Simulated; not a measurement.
## Single-point calculation of W

The run: single-point calculation of W (slab, 9 atoms in the cell). Method and program: DFT PBE, scalar-relativistic, plane waves, PAW, no spin polarisation.

The structure derives from an entry of the Crystallography Open Database. It belongs to a series of runs on one base structure; here: the slab alone at its places under the adsorbate. Figures and captions count atoms from 1; the log counts them from 0 in places.

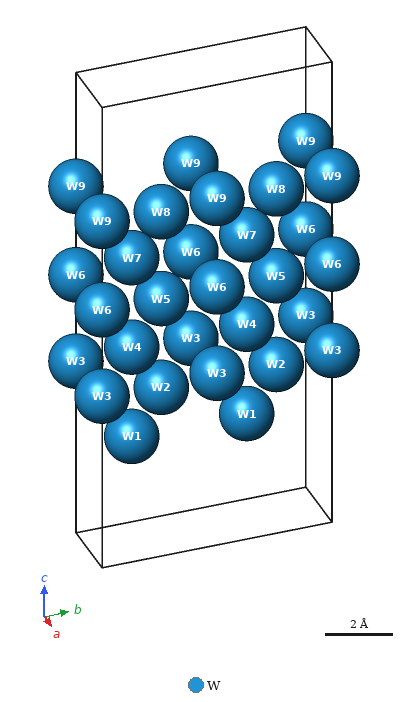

Fig. 1: The input geometry (spheres-only view of the 1 × 2 repeat of the cell, with the vacuum cut short, seen slightly off an axis; atoms are numbered from 1 in the order of the input).

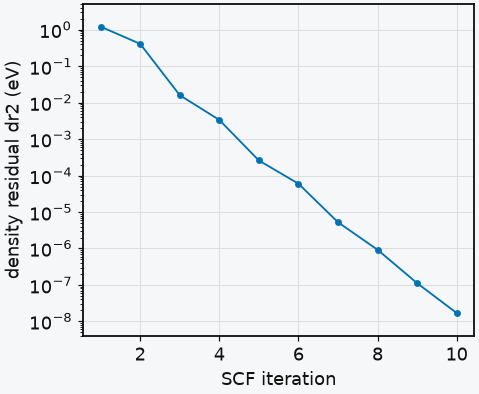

Fig. 2: Convergence of the self-consistent field: density residual dr2 against the SCF iteration. The residual falls at every step.

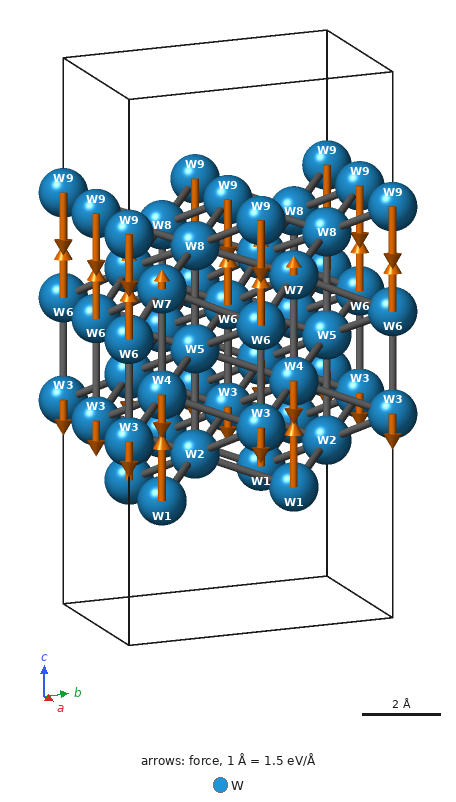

Fig. 3: Forces on the atoms as orange arrows (ball-and-stick view of the 2 × 2 repeat of the cell, with the vacuum cut short, seen slightly off an axis; atoms are numbered from 1 in the order of the input). The largest act on W1 (2.66 eV/Å); W9 (2.47 eV/Å); W6 (2.12 eV/Å); W4 (1.71 eV/Å), among others. The geometry is not a stationary point of this energy.

The input that produced these results follows, with the program's output.

Input:
```yaml
crystal:
  lattice:
    - [4.51784665, 0.0, 0.0]
    - [-2.25892332, 3.91256997, 0.0]
    - [0.0, 0.0, 26.6576125736]
  atoms:
    - { symbol: W, position: [0.6666666663, 0.3333333329, 0.3188582615] }
    - { symbol: W, position: [0.3333333329, 0.6666666666, 0.3534525685] }
    - { symbol: W, position: [0.0, 0.0, 0.3880468661] }
    - { symbol: W, position: [0.6666666663, 0.3333333329, 0.4226411732] }
    - { symbol: W, position: [0.3333333329, 0.6666666666, 0.4566552598] }
    - { symbol: W, position: [0.0, 0.0, 0.4884459741] }
    - { symbol: W, position: [0.6666666663, 0.3333333329, 0.5265712404] }
    - { symbol: W, position: [0.3333333329, 0.6666666666, 0.5575667278] }
    - { symbol: W, position: [0.0, 0.0, 0.5912299598] }
basis:
  ecutwfc: 420.0
  fft_grid_basis: typed
kpoints:
  mp_grid: { grid: [9, 9, 1] }
hamiltonian:
  xc: pbe
  pseudopotentials: { kind: paw }
scf:
  occupations: { method: gaussian, width: 0.1 }
output:
  forces: true
  eigenvalues: true
  write_density: true
  volumetric_format: npy
efield:
  axis: 3
  dipole_correction: true
  ramp_width: 0.04
```

Launched with:
```bash
dft run input.yaml --threads 2 --pin off --max-ram 4423MiB --backend cpu --events-out ev --progress --plain --runs-dir out
```

Log:
```
Engine: dft, x86_64-unknown-linux-gnu
Pseudopotentials: kind: paw
Pseudopotential: W, paw, valence charge 14, recommended cutoff 420 eV (normal), W.paw
Functional definition: PBE
  parameter kappa = 0.804
  parameter beta = 0.06672455060314922
  exchange = pbe_x(kappa = kappa, mu = beta*pi^2/3)
  correlation = pbe_c(beta = beta)
Crystal: 9 atoms, lattice volume = 471.210 Å³
Basis set: ecut = 420 eV, 9227 PW (Γ), exchange–correlation on 64×64×360 points (8 copies of the dense FFT grid, shifted against one another)
Bands: 76, of which v1, the nominal top of the filled ones, is band 63 counted from 1 (62 counted from 0)
Symmetry: 6 space group operations
Space group: P3m1 (ITA 156), of the structure as read, at distance tolerance 7.8e-5 Å
k-points: 12 of 81 (time reversal used)
Non-local potential: W, projectors of the file, l = 0: 3, l = 1: 2, l = 2: 2, l = 3: 1
PAW form: soft (Blöchl's): semilocal exchange-correlation on the pseudo side does not see the compensation charge
PAW one-centre angular grid: W, 590 points (default); XC on 64 Gauss nodes
Initial density: superposition of atomic densities (neutral atoms: chi_scale 0, normalization atom), corrected by the library's trained network
Initial wavefunctions: pseudopotential atomic-orbital guess
Functional: x = pbe(κ = 0.804, μ = 0.2195149727645171), c = pbe(β = 0.06672455060314922)
SCF iter   1: F=—  HF=-93454.641526 eV  |F-HF|=—  |Δ(HF+E_count)|=         —  Δρ=5.91e-3  dr2=1.22e0  ethr=1.77e-3  p=-0.000 e·Å  D=-9.48e-7 V/Å  ΔV_dip=0.00 eV  dr2_dipole=5.69e-3  V_vac-E_F(+/−)=4.26/4.26 eV  ⟨swp⟩=9.4  Hψ=4459  notcnv=0
efield: sawtooth ramp at fractional position 0.9350 (placed from the atoms, in the widest stretch of the axis that holds none; the zero of the levels goes with the place), width 0.0400; the density the first Hamiltonian is built on has a dipole p = -0.000 e·Å; the dipole correction subtracts the counter field D = -9.48e-7 V/Å, which shifts the + side's vacuum level by +0.00 eV against the − side's; the planar-averaged density in the ramp window peaks in size at 6.8e-6 e/Å³
preconditioner: auto → LDOS  [metal: Δε(μ)=0.019 eV  Ē_g=4.257 eV  σ=0.100 eV  W_gap=0.11  n_scr=96 (ndim 8)  ℏωp=12.6 eV  f_vac=0.602  D(μ)=7.61/eV (n_scr^D=44)  β→1.0]
SCF iter   2: F=—  HF=-93454.619082 eV  |F-HF|=—  |Δ(HF+E_count)|=   2.24e-2  Δρ=4.60e-3  dr2=4.12e-1  ethr=9.70e-4  p=0.007 e·Å  D=2.70e-3 V/Å  ΔV_dip=-0.07 eV  dr2_dipole=1.68e-3  V_vac-E_F(+/−)=3.85/3.92 eV  ⟨swp⟩=2.7  Hψ=1259  notcnv=0  defer=58
SCF iter   3: F=—  HF=-93454.591400 eV  |F-HF|=—  |Δ(HF+E_count)|=   2.77e-2  Δρ=1.01e-3  dr2=1.61e-2  ethr=3.27e-4  p=0.004 e·Å  D=1.49e-3 V/Å  ΔV_dip=-0.04 eV  dr2_dipole=1.08e-5  V_vac-E_F(+/−)=3.93/3.97 eV  ⟨swp⟩=2.0  Hψ=1230  notcnv=0  defer=58
SCF iter   4: F=—  HF=-93454.590880 eV  |F-HF|=—  |Δ(HF+E_count)|=   5.21e-4  Δρ=5.18e-4  dr2=3.37e-3  ethr=1.28e-5  p=0.005 e·Å  D=1.89e-3 V/Å  ΔV_dip=-0.05 eV  dr2_dipole=1.17e-5  V_vac-E_F(+/−)=3.89/3.94 eV  ⟨swp⟩=2.6  Hψ=1215  notcnv=0  defer=58
SCF iter   5: F=—  HF=-93454.590636 eV  |F-HF|=—  |Δ(HF+E_count)|=   2.43e-4  Δρ=1.53e-4  dr2=2.60e-4  ethr=2.67e-6  p=0.005 e·Å  D=1.95e-3 V/Å  ΔV_dip=-0.05 eV  dr2_dipole=3.74e-9  V_vac-E_F(+/−)=3.87/3.92 eV  ⟨swp⟩=2.8  Hψ=1260  notcnv=0  defer=58
SCF iter   6: F=—  HF=-93454.590656 eV  |F-HF|=—  |Δ(HF+E_count)|=   1.99e-5  Δρ=6.64e-5  dr2=6.00e-5  ethr=2.06e-7  p=0.005 e·Å  D=2.01e-3 V/Å  ΔV_dip=-0.05 eV  dr2_dipole=5.94e-7  V_vac-E_F(+/−)=3.86/3.91 eV  ⟨swp⟩=2.9  Hψ=1400  notcnv=0  defer=58
SCF iter   7: F=—  HF=-93454.591114 eV  |F-HF|=—  |Δ(HF+E_count)|=   4.58e-4  Δρ=2.35e-5  dr2=5.26e-6  ethr=4.76e-8  p=0.005 e·Å  D=2.06e-3 V/Å  ΔV_dip=-0.05 eV  dr2_dipole=2.57e-7  V_vac-E_F(+/−)=3.85/3.91 eV  ⟨swp⟩=2.0  Hψ=1234  notcnv=0  defer=45
SCF iter   8: F=—  HF=-93454.591115 eV  |F-HF|=—  |Δ(HF+E_count)|=   9.69e-7  Δρ=9.65e-6  dr2=9.23e-7  ethr=4.17e-9  p=0.005 e·Å  D=2.07e-3 V/Å  ΔV_dip=-0.06 eV  dr2_dipole=3.42e-8  V_vac-E_F(+/−)=3.85/3.91 eV  ⟨swp⟩=2.0  Hψ=1193  notcnv=0  defer=45
SCF iter   9: F=—  HF=-93454.591116 eV  |F-HF|=—  |Δ(HF+E_count)|=   9.03e-7  Δρ=3.73e-6  dr2=1.12e-7  ethr=7.33e-10  p=0.005 e·Å  D=2.08e-3 V/Å  ΔV_dip=-0.06 eV  dr2_dipole=9.30e-10  V_vac-E_F(+/−)=3.85/3.90 eV  ⟨swp⟩=2.4  Hψ=1222  notcnv=0  defer=45
SCF iter  10: F=-93454.591116 eV  HF=-93454.591116 eV  |F-HF|=2.30e-8  |Δ(HF+E_count)|=   5.63e-8  Δρ=1.41e-6  dr2=1.70e-8  ethr=7.94e-11  p=0.005 e·Å  D=2.08e-3 V/Å  ΔV_dip=-0.06 eV  dr2_dipole=4.93e-10  V_vac-E_F(+/−)=3.85/3.90 eV  ⟨swp⟩=15.3  Hψ=4165  notcnv=0
SCF 1 converged in 10 iterations: F = -93454.591116 eV  dr2 = 1.70e-8
  greatest PAW one-centre occupation: 1.000 electrons in one spin orbital (limit 2), on the W atom at site 1 (counted from 0), in its partial waves of l = 0
SCF converged after 10 iterations
Free energy (F): -93454.591116 eV
Harris-Foulkes:  -93454.591116 eV  (|F-HF|=2.30e-8)
Internal energy: -93454.552354 eV  (E = F + TS)
E sigma→0 (E₀):  -93454.571735 eV
Entropy (-TS):   -0.038762 eV (-4.307 meV/atom)
Fermi energy:    4.147365 eV
Dipole field:    D = 0.002060 V/Å  (p = 0.005364 e·Å, saw-weighted, corrected)
Work function:   Φ+ = 3.8491 eV   Φ− = 3.9040 eV
Levels:          The Fermi level and band energies are counted from a zero that moves with the ramp; work functions are not
--- Per-component energies (eV) ---
  E_band       = -3020.416251
  E_kinetic    = 4019.308325
  E_local      = -178428.002910  (includes V_loc(G=0)·N_el)
  E_nonlocal   = 11.887587
  E_hartree    = 87313.827194
  E_xc         = -2386.089801
  E_vxc        = -2127.441122  (∫ρ·V_xc dr)
  E_paw        = -77061.910860  (= ΣΔE_a)
  E_vpaw       = -1123.813567  (= ΣTr[D̂ρ^β])
  E_aug_tail   = -0.000555  (compensation charges beyond the density's cutoff)
  E_efield     = 0.000006  (sawtooth field / dipole correction)
  E_vefield    = -0.006193  (∫n·V_field dr)
  E_ewald      = 73076.428660
  E_smearing   = -0.038762  (= −TS)
  E_closure    = -0.000000  (closes the sum)
  Σ components = -93454.591116   (vs F -93454.591116, Δ=0.00e0)
--- Forces (eV/Å), atoms counted from 1 ---
  atom   1  W      0.00000000     0.00000000     2.65903766
  atom   2  W      0.00000000     0.00000000    -0.19673108
  atom   3  W     -0.00000000    -0.00000000    -1.40010339
  atom   4  W     -0.00000000    -0.00000000    -1.70600246
  atom   5  W     -0.00000000    -0.00000000    -0.20199614
  atom   6  W      0.00000000     0.00000000     2.11921825
  atom   7  W      0.00000000     0.00000000     0.76254311
  atom   8  W     -0.00000000     0.00000000     0.42998620
  atom   9  W     -0.00000000    -0.00000000    -2.46588532
  max |Σ_I F_I| component: 6.68e-5 eV/Å
--- Band table (eV; the first three rows and the last of 12) ---
  k-point 0: bands = ["-69.9265", "-69.8821", "-69.8561", "-69.8333", "-69.8223", "-69.7497", "-69.7243", "-69.5064", "-69.4566", "-34.4651", "-34.4307", "-34.4307", "-34.3954", "-34.3840", "-34.3840", "-34.3477", "-34.2859", "-34.2859", "-34.1870", "-34.1195", "-34.1149", "-34.1149", "-34.0543", "-34.0543", "-33.9012", "-33.9012", "-33.8376", "-33.7485", "-33.7071", "-33.6665", "-33.6665", "-33.5496", "-33.4869", "-33.4869", "-33.4520", "-33.4520", "-4.6088", "-2.8134", "-0.9755", "-0.9755", "-0.7914", "0.3444", "0.3444", "0.5955", "0.8569", "1.0968", "1.0968", "1.2316", "1.2316", "1.2625", "1.4987", "1.4987", "2.0810", "2.1407", "2.1407", "2.5283", "2.5283", "2.9731", "2.9731", "3.1052", "3.1052", "3.2437", "3.4904", "4.1798", "4.5170", "5.6475", "5.6475", "5.6978", "5.6978", "6.2616", "6.2616", "6.4572", "6.4572", "6.7424", "6.9811", "6.9811"]
  k-point 1: bands = ["-69.9229", "-69.8810", "-69.8557", "-69.8333", "-69.8223", "-69.7509", "-69.7265", "-69.5073", "-69.4575", "-34.5012", "-34.4877", "-34.4739", "-34.4112", "-34.3686", "-34.3580", "-34.3256", "-34.2734", "-34.2586", "-34.1952", "-34.1288", "-34.1044", "-34.0834", "-34.0442", "-34.0383", "-33.8924", "-33.8922", "-33.8186", "-33.7542", "-33.7095", "-33.6652", "-33.6650", "-33.5516", "-33.5030", "-33.4856", "-33.4691", "-33.4505", "-4.4254", "-2.6822", "-0.8821", "-0.8663", "-0.8223", "0.1342", "0.4291", "0.4314", "0.5999", "0.9498", "0.9637", "0.9980", "1.3782", "1.3826", "1.4970", "1.9563", "2.0891", "2.1930", "2.3076", "2.5161", "2.5853", "2.9196", "3.0176", "3.1853", "3.2331", "3.4132", "3.5797", "4.2534", "4.5768", "5.4912", "5.5390", "5.6105", "5.6610", "5.9117", "6.0531", "6.4966", "6.6350", "6.7334", "6.7843", "6.8781"]
  k-point 2: bands = ["-69.9130", "-69.8785", "-69.8547", "-69.8335", "-69.8225", "-69.7539", "-69.7323", "-69.5097", "-69.4599", "-34.5858", "-34.5454", "-34.4927", "-34.4445", "-34.3944", "-34.3876", "-34.2757", "-34.2417", "-34.2225", "-34.1660", "-34.1407", "-34.0766", "-34.0369", "-34.0177", "-33.9951", "-33.8982", "-33.8691", "-33.7941", "-33.7450", "-33.7204", "-33.6740", "-33.6621", "-33.5623", "-33.5288", "-33.5000", "-33.4825", "-33.4466", "-3.8993", "-2.3155", "-0.8958", "-0.6383", "-0.5475", "-0.3220", "0.1296", "0.1638", "0.6566", "0.6663", "0.8695", "1.1504", "1.3035", "1.4508", "1.5757", "2.0669", "2.2436", "2.2463", "2.3495", "2.6816", "2.7411", "2.8920", "3.1247", "3.4485", "3.5208", "3.7005", "3.9009", "4.4716", "4.7463", "5.0063", "5.0393", "5.3705", "5.4843", "5.6403", "5.7290", "6.0925", "6.2174", "6.4376", "6.6327", "6.8240"]
  k-point 11: bands = ["-69.8812", "-69.8764", "-69.8518", "-69.8334", "-69.8237", "-69.7647", "-69.7467", "-69.5155", "-69.4656", "-34.6209", "-34.5794", "-34.5683", "-34.4793", "-34.4661", "-34.4497", "-34.2489", "-34.2341", "-34.1671", "-34.1479", "-34.1465", "-34.0160", "-34.0153", "-33.9952", "-33.9490", "-33.8468", "-33.8385", "-33.8374", "-33.7840", "-33.6790", "-33.6596", "-33.6249", "-33.5562", "-33.5144", "-33.5000", "-33.4878", "-33.4853", "-1.5137", "-1.4914", "-1.4800", "-0.7677", "-0.6832", "-0.3527", "-0.0668", "0.2665", "0.3539", "1.3684", "1.3745", "1.5479", "1.6452", "1.8344", "1.8659", "1.8883", "1.9598", "2.1343", "2.3252", "2.3489", "2.3865", "3.1111", "3.1727", "3.2121", "3.2215", "3.2688", "3.6034", "4.4547", "4.7306", "4.7720", "4.8255", "4.9431", "4.9831", "5.2215", "5.3497", "5.3730", "5.7506", "5.7742", "6.0391", "6.3009"]
```

Results in brief:

| quantity | value |
| --- | --- |
| outcome | converged |
| electrons treated | 126 |
| free energy | −93454.5911 eV |
| work function, top face | 3.85 eV |
| work function, bottom face | 3.90 eV |
| Fermi energy | 4.147 eV |
| gap on the k-point mesh | none (metallic) |
| work function (upper face) | 3.85 eV |
| largest force (length of the vector) | 2.659 eV/Å |
| hardware | 2 threads of Intel Xeon @ 2.50GHz (Skylake/Cascade Lake), 64 GiB of memory available, shared host |
| wall time | 18 s (CPU time 36 s) |
| peak memory | 0.9 GiB |

Notes:

Spin–orbit coupling is left out, which matters for W.
